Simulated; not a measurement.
# Migration path: V_Li in Li₆Br₃N

A Li vacancy in Li₆Br₃N (P2₁/c), in a supercell of 40 atoms. A path for a Li atom between two relaxed sites was found by the nudged elastic band method with three images, the highest of which climbs to the saddle (PBEsol). Points are images; the line only guides the eye.

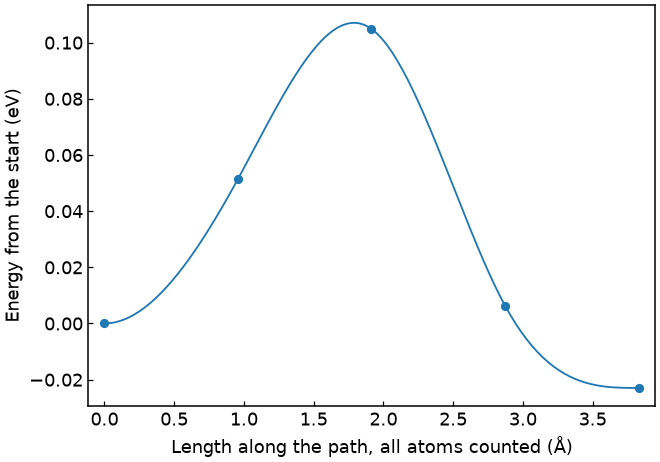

The barrier is 0.10 eV forwards and 0.13 eV back; the end lies 0.02 eV below the start. At the highest image the moving Li atom is 1.92 Å from its nearest neighbour, an N atom, against 1.97 Å at the start. With an assumed attempt frequency of 10¹³ per second, that means about 1.7 × 10¹¹ hops per second at 300 K. The host's structure is taken as given; whether Li₆Br₃N has it at room conditions isn't tested.

Unless a measurement is named, the values are calculated.

The run (nudged elastic band, PBEsol, spin-polarised, Li23Br12N4, 39 atoms, k-mesh 1×1×1, cutoff 420 eV) took 11 min on 4 threads of Arm Neoverse V2, shared host.
